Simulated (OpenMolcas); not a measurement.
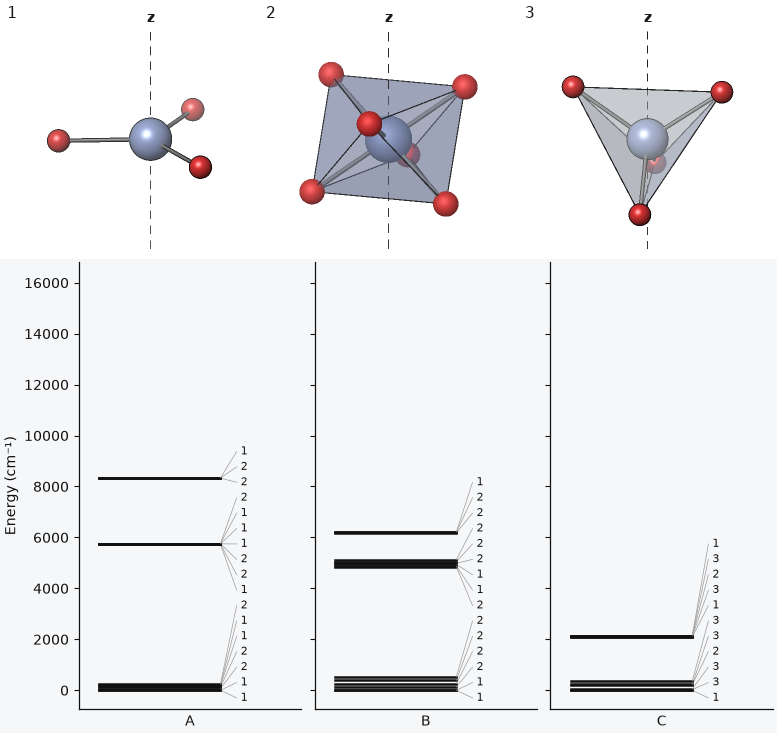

Cr²⁺ (3d⁴) among point charges in three arrangements (top) and its lowest levels in each (bottom, numbers are degeneracies). Level of the calculation: state-averaged SS-CASPT2, IPEA shift 0.25, imaginary shift 0.1 hartree, closed shells 3s 3p correlated, active space 4 electrons in the shell 3d, basis ANO-RCC-VDZP, DKH2 scalar Hamiltonian, spin-orbit coupling by RASSI with atomic mean-field integrals (OpenMolcas).

(1) 3 point charges of −1 e at 2.13 Å, arranged as: trigonal planar (D3h)
(2) 6 point charges of −1.2 e at 1.96 Å, arranged as: trigonal antiprism (D3d), axial distortion 1.08
(3) 4 point charges of −2 e at 2.18 Å, arranged as: tetrahedron (Td)

Match the level schemes to the arrangements.

Answer. A is (2). The ground level is A₁, non-degenerate, 100 % from states of spin multiplicity 5. The next level lies only 0.082 cm⁻¹ higher, so the two form a quasi-doublet; the first real gap is 64 cm⁻¹. B is (1). The ground level is A₁, non-degenerate, 100 % from states of spin multiplicity 5. The next level lies only 0.054 cm⁻¹ higher, so the two form a quasi-doublet; the first real gap is 133 cm⁻¹. C is (3). The ground level is A₁, non-degenerate, 100 % from states of spin multiplicity 5. The next level lies at 26 cm⁻¹ (T₁).

Limits of the model: point charges lack covalency, field too small at true ligand charges; small active space favours high spin, ground spin may be wrong.

Time and hardware: 3 timed runs behind this took 3.8 to 15 s of wall time each, on one thread (processor not recorded).
